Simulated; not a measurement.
Si (2 atoms in the cell), run with an electronic-structure code.

```
crystal:
  lattice:
    - [-2.3713723045, 2.3713723045, 1.3492043707]
    - [2.3713723045, -2.3713723045, 1.3492043707]
    - [2.3713723045, 2.3713723045, -1.3492043707]
  atoms:
    - { symbol: Si, position: [0.25, 0.75, 0.5] }
    - { symbol: Si, position: [0.5, 0.5, 0.0] }
basis:
  ecutwfc: 420
kpoints:
  mp_grid: { grid: [20, 20, 20] }
hamiltonian:
  xc: pbe
  hubbard: { sites: [{ species: Si, l: p, u_eff: -5.0 }] }
scf:
  occupations: { method: gaussian, width: 0.15 }
  max_iter: 80
output:
  forces: true
  eigenvalues: true
  stress: true
```

Run as:
```bash
dft run input.yaml --threads 1 --pin off --max-ram 2560MiB --backend cpu --events-out ev --progress --plain --runs-dir out
```

Question: What does the convergence history look like?

Answer: It converged, after 6 iterations. The residual falls at every step. The input holds a fault (an enormous or negative U). The SCF closed all the same, which doesn't make the results meaningful for the real system.

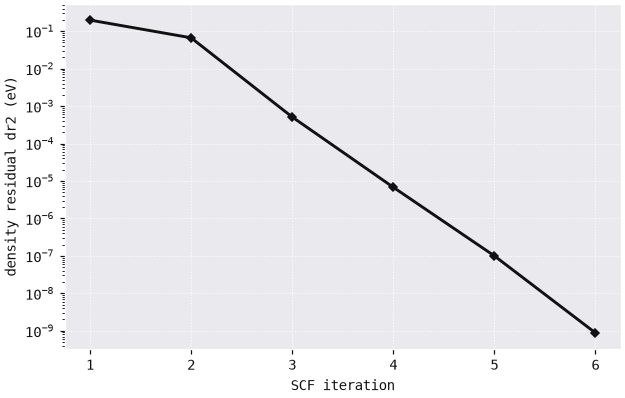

SCF iterations of a calculation: density residual dr2.

Run time: the run behind this (2 atoms in its input) needed 38 s (wall time) on one thread of AMD EPYC (Zen 3), with a peak memory of 0.5 GiB. The host was shared, so the time is rough. The program was a development build.
